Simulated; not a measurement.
# V_F (site 2) (+1) in a 32-atom cell of YF3 (Pnma), part 2 of 2

Wanted: the geometry of V_F (site 2) at charge +1 in YF3 (Pnma), and the states that it brings. We take a cell of 32 host atoms with 1 F taken out.

Plane-wave PAW DFT, PBEsol; relaxation and single points of a defect supercell at fixed charge in a uniform background.

So far: Starting point; Relaxing the atoms, PBEsol.

### Step 3. Levels and charges at this geometry

Level of this step: plane-wave PAW DFT, PBEsol; single point of a charged defect supercell on the structure relaxed with PBEsol; PAW set soft_1.

Defect states can disperse in a cell of this size, so the energy is taken again at a 2×2×2 shifted mesh, on the relaxed structure. This run also reports how far each state near the gap is spread.

The sampling is now a 2×2×2 shifted mesh.

qp1.point/input.yaml

```yaml
crystal:
  checkpoint: "../qp1.relax.run"
  host: checkpoint
total_charge: 1
basis:
  ecutwfc: 420
  xc_grid: 2
hamiltonian:
  xc: pbesol
  pseudopotentials: { kind: paw, paw: { folder: soft_1 }, xc_functional: pbe }
kpoints:
  mp_grid: { grid: [2, 2, 2], shift: [0.5, 0.5, 0.5] }
scf:
  occupations: { method: fermi_dirac, width: 0.01 }
  max_iter: 60
output:
  forces: true
  eigenvalues: true
  charged_corrections:
    epsilon: [2.82, 2.74, 2.68]
    static_epsilon: [10.04, 9.92, 15.72]
    defect_position: [0.361971, 0.260056, 0.574888]
  eigenstates: { localisation: true }
  populations: true
  band_densities: [{ bands: [v1, v1] }, { bands: [c1, c1] }]
  write_density: true
  write_potential: true
  volumetric_format: npy
checkpoint:
  read: "../qp1.relax.run"
  write: "../qp1.point.run"
  compress: false
  write_wavefunctions: false
  write_every: 100000
```

Launch:

```bash
> dft run input.yaml --threads 4 --pin off --max-ram 15073MiB --backend cpu --events-out ev --progress --plain --runs-dir out
```

Numbers of over 12 decimals in the logs are rounded to 6 here.

The program printed:

```text
[...]
crystal.checkpoint: the structure is that of <dir>, a `relax` run, at its step 4: its result, under pbesol at a charge of 1 e; 31 atoms read, 0 with a starting moment; crystal.structure_sha256 for this input is
[...]
Crystal: 31 atoms, lattice volume = 378.365 Å³
Basis set: ecut = 420 eV, 7413 PW (Γ), exchange–correlation on 120×108×128 points (8 copies of the dense FFT grid, shifted against one another)
Bands: 155, of which v1, the nominal top of the filled ones, is band 124 counted from 1 (123 counted from 0)
Symmetry: 1 space group operations
[...]
k-points: 4 of 8 (time reversal used)
[...]
Stability of the state it starts from, as read at its close in the unpolarized treatment: not read negative (Ritz values of 1 − χ₀K, real part plus size of imaginary part, from 1.1 to 1.4, by its mixing steps under no symmetry)
[...]
iter 1 solved again at ethr=1.23e-7 eV; its pass at ethr=3.10e-3 eV (dr2=3.05e-4 eV) is discarded
[...]
SCF iter   6: F=-48844.606781 eV  HF=-48844.606781 eV  |F-HF|=1.38e-8  |Δ(HF+E_count)|=   1.48e-8  Δρ=2.00e-6  dr2=1.42e-8  ethr=4.03e-11  ⟨swp⟩=8.0  Hψ=3402  notcnv=0
SCF 1 converged in 6 iterations: F = -48844.606781 eV  dr2 = 1.42e-8
[...]
SCF converged after 6 iterations
Free energy (F): -48844.606781 eV
[...]
Internal energy: -48844.606781 eV  (E = F + TS)
E sigma→0 (E₀):  -48844.606781 eV
Fermi energy:    8.779855 eV
[...]
--- Forces (eV/Å), atoms counted from 1 ---
  atom   1  Y      0.00251504    -0.01094859     0.01580155
  atom   2  Y      0.00676460    -0.03012468    -0.00120036
  atom   3  Y     -0.02346490     0.01185330    -0.00548452
  [... 1 atom left out ...]
  atom   5  Y      0.00559039    -0.01443586     0.00614038
  [... 7 atoms left out ...]
  atom  13  F      0.00916559     0.00238008     0.00548525
  atom  14  F      0.00539680     0.00315831    -0.00292089
  [... 3 atoms left out ...]
  atom  18  F     -0.00532738     0.00213028     0.00128443
  [... 2 atoms left out ...]
  atom  21  F      0.00788820    -0.00179478     0.00642285
  atom  22  F      0.00042230     0.00317252    -0.01173824
  [... 1 atom left out ...]
  atom  24  F     -0.00243490    -0.02084196    -0.00018691
  [... 5 atoms left out ...]
  atom  30  F     -0.00572864     0.00632336    -0.00046276
  [... 1 atom left out ...]
  max |Σ_I F_I| component: 3.09e-5 eV/Å
[...]
F Makov-Payne    = n/a  (the rows are of the electrons' constant alone; dft place-levels tells what screens the charge)
[...]
--- Band table (eV) ---
[...]
[... further k-points left out ...]
--- Löwdin populations: 31 sites ---
  site symbol       q [e]
     0      Y      9.5790
     1      Y      9.5667
     2      Y      9.5726
  [... 1 atom left out ...]
     4      Y      9.5662
  [... 7 atoms left out ...]
    12      F      7.4310
    13      F      7.4350
  [... 3 atoms left out ...]
    17      F      7.4595
  [... 2 atoms left out ...]
    20      F      7.4469
    21      F      7.4452
  [... 1 atom left out ...]
    23      F      7.4322
  [... 5 atoms left out ...]
    29      F      7.4323
  [... 1 atom left out ...]
  spilling = 0.002685 (of n_electrons = 248.000000)
--- Band densities, each state counted as filled ---
  window                                       electrons  max residual (eV)  cut levels
  bands: [v1, v1]                               2.000000             2.4e-9           0
  bands: [c1, c1]                               2.000000             2.7e-4           0
```

Wall time 12 s (4 threads of Arm Neoverse V1, shared host); peak memory 1.3 GiB.

The column dr2 measures how far the density is from self-consistency, as an energy; F and HF (Harris–Foulkes) agree once it is small.

Under PBEsol at a 2×2×2 shifted mesh the largest force component on this structure is 0.03 eV/Å.

States next to the filling edge at the first k-point, on the run's own zero (eigenstates.tsv). The participation number counts the atoms that a state is spread over, of 31; bands count from 0.

```csv
spin,band,energy (eV),occupation,participation,largest share on,share
both,118,5.129,2.00,9.2,F21,0.27
both,119,5.191,2.00,15.3,F16,0.14
both,120,5.222,2.00,16.8,F20,0.10
both,121,5.274,2.00,16.7,F17,0.10
both,122,5.314,2.00,13.3,F18,0.11
both,123,5.353,2.00,10.6,F19,0.22
both,124,12.159,0.00,10.8,Y2,0.17
both,125,13.365,0.00,10.0,Y3,0.26
both,126,13.453,0.00,11.4,Y6,0.22
both,127,13.491,0.00,16.0,Y1,0.11
both,128,13.602,0.00,12.5,Y5,0.16
```

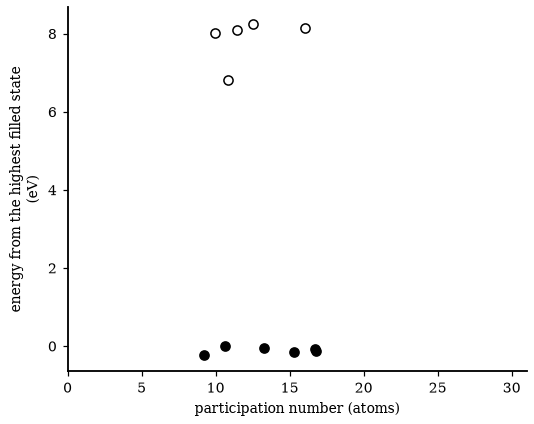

States next to the filling edge at the first k-point: energy against spread. Filled marks are occupied, open marks empty.

Under PBEsol at the first k-point of a 2×2×2 shifted mesh, the highest filled state is spread over 11 of 31 atoms, and the lowest empty one, 6.81 eV above it, is spread over 11 of 31 atoms.

Valence electrons by atom (Löwdin), nearest atoms first, with the excess over far atoms of the same element, which can also hold differences between inequivalent host sites (the log counts sites from 0):

| atom | distance from the centre (Å) | electrons | excess |
| --- | --- | --- | --- |
| F24 | 2.17 | 7.432 | 0.015 |
| F18 | 2.36 | 7.459 | 0.043 |
| Y2 | 2.38 | 9.567 | 0.013 |
| F13 | 2.39 | 7.431 | 0.014 |
| F14 | 2.40 | 7.435 | 0.018 |
| Y5 | 2.41 | 9.566 | 0.012 |
| F30 | 2.41 | 7.432 | 0.016 |
| Y3 | 2.44 | 9.573 | 0.019 |

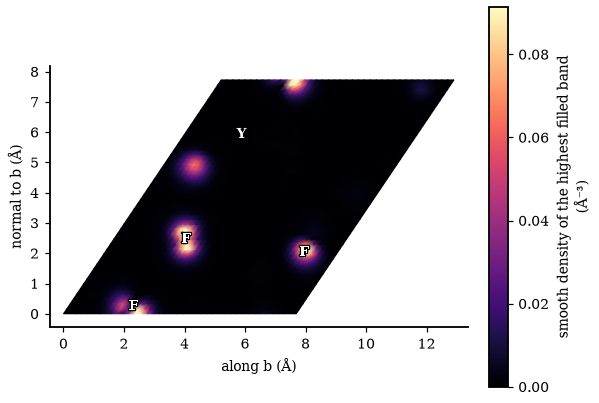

Smooth density of the highest filled band in the bc plane at fractional x = 0.362, through the centre, with atoms of Y and F within 0.45 Å of it.

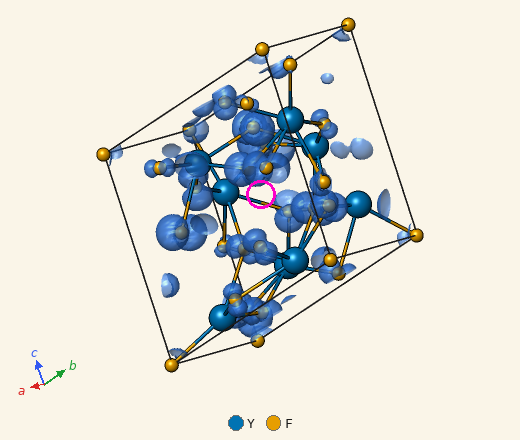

Surface of smooth density of the highest filled band = 0.024 Å⁻³, which holds about 70 % of the integral of its size. A ring marks the centre wherever it is empty. Bonds to atoms that aren't drawn are left out.

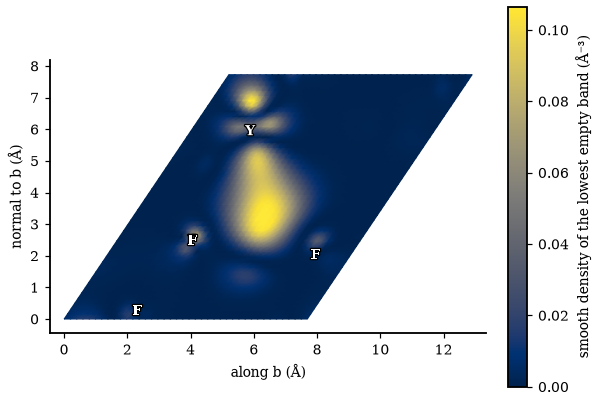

Smooth density of the lowest empty band in the bc plane at fractional x = 0.362, through the centre, with atoms of Y and F within 0.45 Å of it.

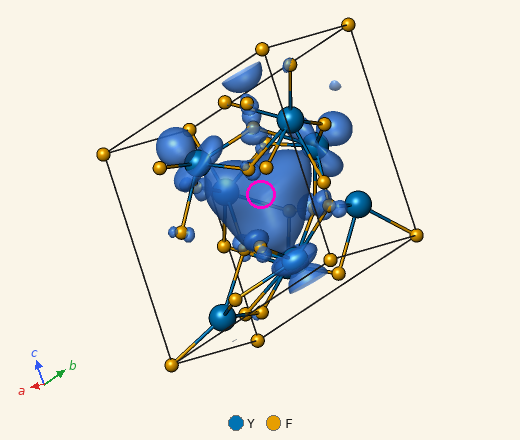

Surface of smooth density of the lowest empty band = 0.022 Å⁻³, which holds about 70 % of the integral of its size. A ring marks the centre wherever it is empty. Bonds to atoms that aren't drawn are left out.

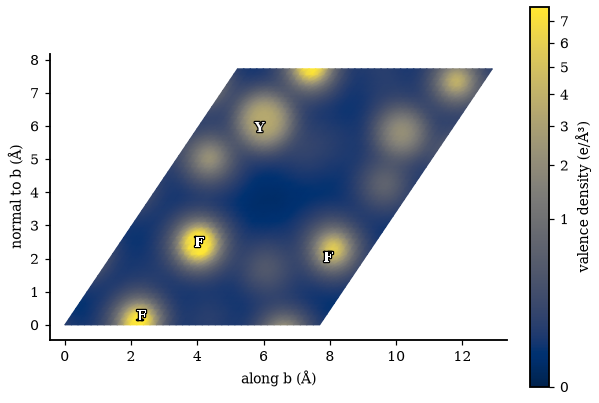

Valence density in the bc plane at fractional x = 0.362, through the centre, with atoms of Y and F within 0.45 Å of it. It is the smooth field of the valence electrons, not physical close to the nuclei. The colour scale is stretched toward low values.

### Step 4. Single point

The energy is taken again at a 2×2×2 shifted mesh, on the same structure.

qp1.s4/input.yaml

```yaml
crystal:
  checkpoint: "../qp1.relax.run"
  host: checkpoint
total_charge: 1
basis:
  ecutwfc: 420
  xc_grid: 2
hamiltonian:
  xc: pbesol
  pseudopotentials: { kind: paw, paw: { folder: soft_1 }, xc_functional: pbe }
kpoints:
  mp_grid: { grid: [2, 2, 2], shift: [0.5, 0.5, 0.5] }
scf:
  occupations: { method: fermi_dirac, width: 0.01 }
  max_iter: 60
  eigensolver: { kind: davidson }
output:
  forces: true
  eigenvalues: true
  charged_corrections:
    epsilon: [2.82, 2.74, 2.68]
    static_epsilon: [10.04, 9.92, 15.72]
    defect_position: [0.361971, 0.260056, 0.574888]
checkpoint:
  write: "../qp1.s4.run"
  compress: false
  write_wavefunctions: false
  write_every: 100000
```

The program printed:

```text
[...]
Crystal: 31 atoms, lattice volume = 378.365 Å³
Basis set: ecut = 420 eV, 7413 PW (Γ), exchange–correlation on 120×108×128 points (8 copies of the dense FFT grid, shifted against one another)
Bands: 155, of which v1, the nominal top of the filled ones, is band 124 counted from 1 (123 counted from 0)
Symmetry: 1 space group operations
[...]
k-points: 4 of 8 (time reversal used)
[...]
SCF iter   1: F=—  HF=-48854.800940 eV  |F-HF|=—  |Δ(HF+E_count)|=         —  Δρ=9.68e-2  dr2=3.40e1  ethr=1.00e-1  ⟨swp⟩=4.0  Hψ=1824  notcnv=0
[...]
SCF iter   5: F=—  HF=-48844.604808 eV  |F-HF|=—  |Δ(HF+E_count)|=   2.57e-2  Δρ=2.34e-3  dr2=1.31e-2  ethr=3.08e-5  ⟨swp⟩=4.0  Hψ=1444  notcnv=0
[...]
Internal energy: -48844.606781 eV  (E = F + TS)
E sigma→0 (E₀):  -48844.606781 eV
Fermi energy:    8.779759 eV
[...]
--- Forces (eV/Å), atoms counted from 1 ---
  atom   1  Y      0.00251252    -0.01095403     0.01578067
  atom   2  Y      0.00671000    -0.03019281    -0.00110394
  atom   3  Y     -0.02344852     0.01194361    -0.00554244
  [... 1 atom left out ...]
  atom   5  Y      0.00568173    -0.01447275     0.00614451
  [... 7 atoms left out ...]
  atom  13  F      0.00915871     0.00238390     0.00548082
  atom  14  F      0.00539224     0.00316091    -0.00292026
  [... 3 atoms left out ...]
  atom  18  F     -0.00532364     0.00212999     0.00129149
  [... 2 atoms left out ...]
  atom  21  F      0.00788995    -0.00179425     0.00642623
  atom  22  F      0.00041456     0.00317348    -0.01173714
  [... 1 atom left out ...]
  atom  24  F     -0.00242883    -0.02084056    -0.00018817
  [... 5 atoms left out ...]
  atom  30  F     -0.00572521     0.00631934    -0.00046532
  [... 1 atom left out ...]
  max |Σ_I F_I| component: 2.25e-5 eV/Å
[...]
--- Band table (eV) ---
[...]
[... further k-points left out ...]
[key lines of the parts left out:]
SCF converged after 12 iterations
Free energy (F): -48844.606781 eV
```

Run time: 23 s. Hardware: 4 threads; peak memory 1.5 GiB.

Under PBEsol at a 2×2×2 shifted mesh the largest force component on this structure is 0.03 eV/Å. Filled and empty levels lie 6.76 eV apart.

### Step 5. Single point

The energy is taken again at a 2×2×2 shifted mesh, on the same structure.

qp1.s5/input.yaml, as its differences from qp1.s4/input.yaml of step 4:

```diff
@@ -15,3 +15,3 @@
   max_iter: 60
-  eigensolver: { kind: davidson }
+  mixing: { algorithm: broyden }
 output:
@@ -24,3 +24,3 @@
 checkpoint:
-  write: "../qp1.s4.run"
+  write: "../qp1.s5.run"
   compress: false
```

The program printed:

```text
[...]
Crystal: 31 atoms, lattice volume = 378.365 Å³
Basis set: ecut = 420 eV, 7413 PW (Γ), exchange–correlation on 120×108×128 points (8 copies of the dense FFT grid, shifted against one another)
Bands: 155, of which v1, the nominal top of the filled ones, is band 124 counted from 1 (123 counted from 0)
Symmetry: 1 space group operations
[...]
k-points: 4 of 8 (time reversal used)
[...]
SCF iter   1: F=—  HF=-48855.335774 eV  |F-HF|=—  |Δ(HF+E_count)|=         —  Δρ=9.85e-2  dr2=3.53e1  ethr=3.10e-3  ⟨swp⟩=6.0  Hψ=2058  notcnv=0  defer=77
[...]
SCF iter  11: F=-48844.606781 eV  HF=-48844.606781 eV  |F-HF|=1.45e-7  |Δ(HF+E_count)|=   4.40e-7  Δρ=5.95e-6  dr2=8.63e-8  ethr=4.03e-11  ⟨swp⟩=15.0  Hψ=2894  notcnv=0
SCF 1 converged in 11 iterations: F = -48844.606781 eV  dr2 = 8.63e-8
[...]
SCF converged after 11 iterations
Stability not checked: this state was not tested for a lower state beside it, because the mixer in use, unlike msr1, does not test its closes by its own steps (another_mixer; see scf.mixing.algorithm and scf.lower_state_search)
Free energy (F): -48844.606781 eV
[...]
Internal energy: -48844.606781 eV  (E = F + TS)
E sigma→0 (E₀):  -48844.606781 eV
Fermi energy:    8.779659 eV
[...]
--- Forces (eV/Å), atoms counted from 1 ---
  atom   1  Y      0.00251338    -0.01095180     0.01577586
  atom   2  Y      0.00665892    -0.03027154    -0.00101574
  atom   3  Y     -0.02343257     0.01204174    -0.00557662
  [... 1 atom left out ...]
  atom   5  Y      0.00575696    -0.01452138     0.00612733
  [... 7 atoms left out ...]
  atom  13  F      0.00915299     0.00238121     0.00548391
  atom  14  F      0.00539520     0.00316815    -0.00291740
  [... 3 atoms left out ...]
  atom  18  F     -0.00531981     0.00212738     0.00129295
  [... 2 atoms left out ...]
  atom  21  F      0.00789226    -0.00179572     0.00643629
  atom  22  F      0.00040946     0.00317263    -0.01173957
  [... 1 atom left out ...]
  atom  24  F     -0.00241977    -0.02083754    -0.00019598
  [... 5 atoms left out ...]
  atom  30  F     -0.00572689     0.00630649    -0.00046751
  [... 1 atom left out ...]
  max |Σ_I F_I| component: 4.30e-5 eV/Å
[...]
--- Band table (eV) ---
[...]
[... further k-points left out ...]
```

It took 14 s on 4 threads; peak memory 1.3 GiB; 52 s of CPU time.

Under PBEsol at a 2×2×2 shifted mesh the largest force component on this structure is 0.03 eV/Å. Filled and empty levels lie 6.76 eV apart.

### Step 6. A series in threads

qp1.s0/input.yaml, as its differences from qp1.s5/input.yaml of step 5:

```diff
@@ -15,3 +15,2 @@
   max_iter: 60
-  mixing: { algorithm: broyden }
 output:
@@ -24,3 +23,3 @@
 checkpoint:
-  write: "../qp1.s5.run"
+  write: "../qp1.s0.run"
   compress: false
```

Single points on the same structure, on Arm Neoverse V1, shared host:

```csv
setting,threads,energy less the last (eV),largest force (eV/Å),SCF cycles,time,peak memory (GiB)
1,1,0.0000,0.035,12,55 s,0.72
2,2,0.0000,0.035,12,28 s,0.92
4,4,0.0000,0.035,12,15 s,1.3
8,4,0.0000,0.035,12,15 s,1.3
```

From the caveats of place-levels on the PBEsol run of this state at a 2×2×2 shifted mesh, each cut to its opening words:

- charge +1: it parts from the run at its places by a charge that spreads by about 1.2 Å along one vector (1.1 Å or more is wide), by its potential at epsilon [2.82, 2.74, [...]
- charge +1: the far atoms show a dipole or second moment of the defect's charge, for which the correction takes or leaves out 0.711 eV: further moments aren't read, and [...]
- charge +1: its displacements don't fall off away from the defect: farther atoms stand 0.07 Å off the host's places

### Step 7. Results

* charge: +1
* total moment: none, the run has no spin polarisation
* energy gained in the first finished relaxation of this state as set up: 1.70 eV, from the randomly displaced start
* largest displacement from the ideal sites: 0.32 Å
* atoms nearest to the centre: F 2.17, F 2.36, Y 2.38, F 2.39, F 2.40, Y 2.41, F 2.41, Y 2.44 Å
* highest filled state at the first k-point: spread over 11 of 31 atoms
* lowest empty state at the first k-point: 6.81 eV above it, spread over 11 of 31 atoms

In words: At charge +1 the cell relaxes by 1.70 eV from its start (a figure that depends in part on that start) in its first finished relaxation; after the last one (PBEsol) atoms stand up to 0.32 Å from the ideal sites; at the first k-point the highest filled state is spread over 11 of 31 atoms and the lowest empty one lies 6.81 eV above it. place-levels (PBEsol) holds charge +1 at 0 μB, and puts (+1/0) at 5.78 eV above the valence top, with a gap of 7.89 eV. The energy fell by 1.700 eV from the randomly displaced start; against the sites as typed, F24 ends farthest off, by 0.32 Å, once the mean shift is taken out. Against a neutral run at the same places, place-levels reads the difference in charge as wide (1.19 Å where it is widest against the cell, wide from 1.10 Å); the carrier so read can be that of either run. Keep in mind: the images are only 7.7 Å apart; PBEsol makes the gap too small and tends to spread out bound carriers.

[Logs are printed without paths, hosts, clocks, repeated set-up lines and the standing remarks that a program may print on its own settings, such as how far it seeks lower states.]

[Hosts, paths, dates, database ids (printed as entryN), source tags and the programs' standing remarks are cut or masked in the printed files.]

[A defect's name tells the site on which it was built; relaxed atoms can leave that site.]

[For some hosts the program warned that the k-mesh of the response run may be too coarse for force constants and the static dielectric constant; such warnings are not shown here.]
